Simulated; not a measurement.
# InH3 (triplet): one geometry, many settings at distance In1–H2 = 3.197 Å

Aim: run InH3 (triplet) at one geometry under a spread of methods and options, and see what each costs and gives.

Computed with an electronic-structure code, Gaussian basis. Level: the settings change from run to run.

32 further runs of the same task are left out: 6 for a known fault of the program, 20 that didn't finish, 6 set aside as unsound or not needed.

### Step 1. The system

The geometry derives from a PBE0/def2-TZVP stationary point (not a proven minimum). One bond is set to the value named and the two fragments are kept rigid. No spin-orbit coupling is included. Elements past krypton take def2 core potentials.

4 atoms, charge 0, spin multiplicity 3.

Atoms are counted from 1 here; the program's logs count them from 0.

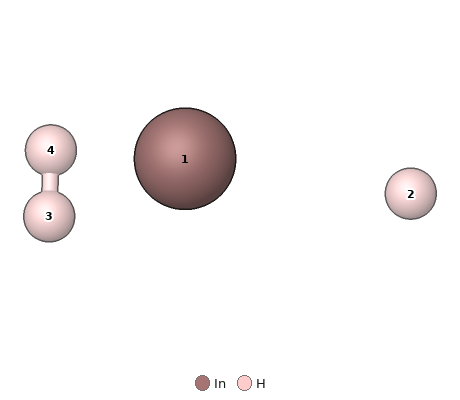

The structure; indium brown, hydrogen pink; atoms are numbered from 1 in the order of the file.

### Step 2. BCCD(T) on UHF/def2-mTZVP

Contents of in.yaml:

```yaml
crystal:
  periodic: [false, false, false]
  atoms:
    - {symbol: In, position_ang: [0.000000, 0.029216, -0.036794]}
    - {symbol: H, position_ang: [0.000000, -3.138360, -0.469543]}
    - {symbol: H, position_ang: [0.384545, -0.094858, 2.330410]}
    - {symbol: H, position_ang: [-0.384545, -0.094858, 2.330410]}
basis:
  gaussian: {orbitals: def2-mTZVP}
magnetization: {spin_polarized: true, initial_magnetization: 2}
correlation: {method: bccd_t, electrons: outside_noble_gas, diis_vectors: 12}
accuracy: high
scf: {lower_state_search: off}
```

On the command line:

```sh
> dft run in.yaml --threads 1 --pin off --events-out ev --progress --plain --max-ram 2393MiB
```

The program printed (excerpt; [...] marks lines left out):

```text
Functional definition: HF
  name "HF"
  cite "Fock, Z. Phys. 61, 126 (1930) doi:10.1007/BF01340294"
  parent pbe
[...]
986 factors; integrals over basis functions are off by at most 3.4e-9 eV
[...]
mean field -5192.60208042 eV, -190.8246067834 hartree, gradient 9.0e-9 eV, S^2 2.020593; 0 other end points of the search recorded, 0 dependent functions left out
9 core orbitals not correlated: weight in the atoms' cores, before any rotation towards them, 0.998 or more for the frozen orbitals, at most 0.002 for the correlated occupied ones
reference -5192.60208042 eV, -190.8246067834 hartree; 4, 2 occupied and 32, 34 virtual orbitals, 986 factors
second order -1.30572586 eV of doubles, -0.00000000 eV of singles
cycle   1  -1.66468987 eV  change   -3.6e-1 eV  update   6.1e-2
[...]
cycle  27  -1.85390528 eV  change  -3.0e-11 eV  update  4.5e-10
perturbative correction -0.02666907 eV, -0.0009800703 hartree
Total energy: -5194.48265477 eV, -190.8937166161 hartree
Checks for a lower state left out: stability, starts, cluster_reference, orbital_swaps, neighbouring_geometries, increment
```

Wall time 7.5 s (1 thread of AMD EPYC, shared host).

From the report: ⟨S²⟩ of the determinant 2.021 (pure triplet: 2.00); correlation -1.8806 eV; largest double amplitude 0.07.

### Step 3. MP2 on UHF/def2-SVP

in.yaml, as its differences from that of step 2:

```diff
@@ -8,6 +8,4 @@
 basis:
-  gaussian: {orbitals: def2-mTZVP}
+  gaussian: {orbitals: def2-SVP}
 magnetization: {spin_polarized: true, initial_magnetization: 2}
-correlation: {method: bccd_t, electrons: outside_noble_gas, diis_vectors: 12}
-accuracy: high
-scf: {lower_state_search: off}
+correlation: {method: mp2, electrons: outside_noble_gas}
```

Same command.

The program printed (excerpt; [...] marks lines left out):

```text
Functional definition: HF
  name "HF"
  cite "Fock, Z. Phys. 61, 126 (1930) doi:10.1007/BF01340294"
  parent pbe
[...]
494 factors; integrals over basis functions are off by at most 6.0e-4 eV
[...]
mean field -5192.57222524 eV, -190.8235096258 hartree, gradient 1.8e-6 eV, S^2 2.016448; 14 other end points of the search recorded, 0 dependent functions left out
9 core orbitals not correlated: weight in the atoms' cores, before any rotation towards them, 0.999 or more for the frozen orbitals, at most 0.002 for the correlated occupied ones
reference -5192.57222524 eV, -190.8235096258 hartree; 4, 2 occupied and 28, 30 virtual orbitals, 494 factors
second order -1.50965043 eV of doubles, -0.00000000 eV of singles
Total energy: -5194.08187567 eV, -190.8789882556 hartree
```

Run time: 4.1 s. Hardware: 1 thread of AMD EPYC, shared host.

From the report: ⟨S²⟩ of the determinant 2.016 (pure triplet: 2.00).

### Step 4. MP2 on ROHF/def2-SVP

in.yaml, as its differences from that of step 3:

```diff
@@ -9,3 +9,6 @@
   gaussian: {orbitals: def2-SVP}
-magnetization: {spin_polarized: true, initial_magnetization: 2}
-correlation: {method: mp2, electrons: outside_noble_gas}
+magnetization: {spin_polarized: false, initial_magnetization: 2}
+correlation: {method: mp2, electrons: valence}
+accuracy: high
+scf: {lower_state_search: off}
+output: {forces: true}
```

Launched as before.

The program printed (excerpt; [...] marks lines left out):

```text
Functional definition: HF
  name "HF"
  cite "Fock, Z. Phys. 61, 126 (1930) doi:10.1007/BF01340294"
  parent pbe
[...]
937 factors; integrals over basis functions are off by at most 2.2e-9 eV
[...]
mean field -5192.49602684 eV, -190.8207093863 hartree, gradient 7.1e-8 eV, S^2 2.000000; 0 other end points of the search recorded, 0 dependent functions left out
4 core orbitals not correlated: weight in the atoms' cores, before any rotation towards them, 1.000 or more for the frozen orbitals, at most 0.000 for the correlated occupied ones
reference -5192.49602684 eV, -190.8207093863 hartree; 9, 7 occupied and 28, 30 virtual orbitals, 937 factors
second order -2.24903317 eV of doubles, -0.04364512 eV of singles
[...]
Total energy: -5194.78870513 eV, -190.9049637594 hartree
Atom 0 at     0.000000     0.029216    -0.036794 Å, force    -0.000000     0.036388    -0.598827 eV/Å
Atom 1 at     0.000000    -3.138360    -0.469543 Å, force    -0.000000     0.001143     0.004941 eV/Å
Atom 2 at     0.384545    -0.094858     2.330410 Å, force    -0.168777    -0.018765     0.296943 eV/Å
Atom 3 at    -0.384545    -0.094858     2.330410 Å, force     0.168777    -0.018765     0.296943 eV/Å
Dipole moment:     0.000000    -0.020912     0.153791 e Å
Checks for a lower state left out: starts, cluster_reference, orbital_swaps, neighbouring_geometries, increment
```

Wall time 4.2 s (1 thread of AMD EPYC, shared host).

### Step 5. CCSD(T) on ROHF/def2-SVP

in.yaml, as its differences from that of step 4:

```diff
@@ -10,5 +10,2 @@
 magnetization: {spin_polarized: false, initial_magnetization: 2}
-correlation: {method: mp2, electrons: valence}
-accuracy: high
-scf: {lower_state_search: off}
-output: {forces: true}
+correlation: {method: ccsd_t, electrons: all}
```

The command is unchanged.

The program printed (excerpt; [...] marks lines left out):

```text
Functional definition: HF
  name "HF"
  cite "Fock, Z. Phys. 61, 126 (1930) doi:10.1007/BF01340294"
  parent pbe
[...]
494 factors; integrals over basis functions are off by at most 6.0e-4 eV
[...]
mean field -5192.49597774 eV, -190.8207075819 hartree, gradient 1.1e-6 eV, S^2 2.000000; 10 other end points of the search recorded, 0 dependent functions left out
[...]
determinant -5192.49597774 eV, -190.8207075819 hartree, with singles and doubles -5195.80498283 eV, -190.9423112758 hartree
determinant -5192.05874675 eV, -190.8046396394 hartree, with singles and doubles -5195.36056515 eV, -190.9259792273 hartree
determinant -5191.22783311 eV, -190.7741041260 hartree, with singles and doubles -5194.60469063 eV, -190.8982013510 hartree
determinant -5192.49597774 eV, -190.8207075819 hartree, with singles and doubles -5195.79207306 eV, -190.9418368508 hartree
determinant -5192.05874675 eV, -190.8046396394 hartree, with singles and doubles -5195.34354805 eV, -190.9253538605 hartree
[...]
reference -5192.49597774 eV, -190.8207075819 hartree; 13, 11 occupied and 28, 30 virtual orbitals, 494 factors
second order -2.67058708 eV of doubles, -0.04370283 eV of singles
cycle   1  -3.29609651 eV  change   -1.2e-6 eV  update   3.3e-6
perturbative correction -0.07976842 eV, -0.0029314354 hartree
Total energy: -5195.87184267 eV, -190.9447683298 hartree
```

Run time: 24 s. Hardware: 1 thread of AMD EPYC, shared host.

From the report: correlation -3.3759 eV; T1 0.010; largest double amplitude 0.08.

### Step 6. All runs side by side

Where basis and cores are those of an earlier FCI/def2-SVP run (-5194.6725 eV), and the state is the same kind, the miss against it is given.

| level | correlated | functions | energy (eV) | from FCI (meV) | time |
| --- | --- | --- | --- | --- | --- |
| BCCD(T) on UHF/def2-mTZVP | outside noble gas | 45 | -5194.4827 |  | 7.5 s |
| MP2 on UHF/def2-SVP | outside noble gas | 41 | -5194.0819 | 590.7 | 4.1 s |
| MP2 on ROHF/def2-SVP | valence | 41 | -5194.7887 |  | 4.2 s |
| CCSD(T) on ROHF/def2-SVP | all | 41 | -5195.8718 |  | 24 s |

### Step 7. Results

| quantity | value |
| --- | --- |
| runs | 4 |
| quickest | MP2 on UHF/def2-SVP, 4.1 s |
| slowest | CCSD(T) on ROHF/def2-SVP, 24 s |

In words: Total energies in different bases, with other cores or another treatment of relativity can't be set against each other. CCSD(T) on ROHF/def2-SVP took 6 times as long as MP2 on UHF/def2-SVP; the jobs differ in more than the method.
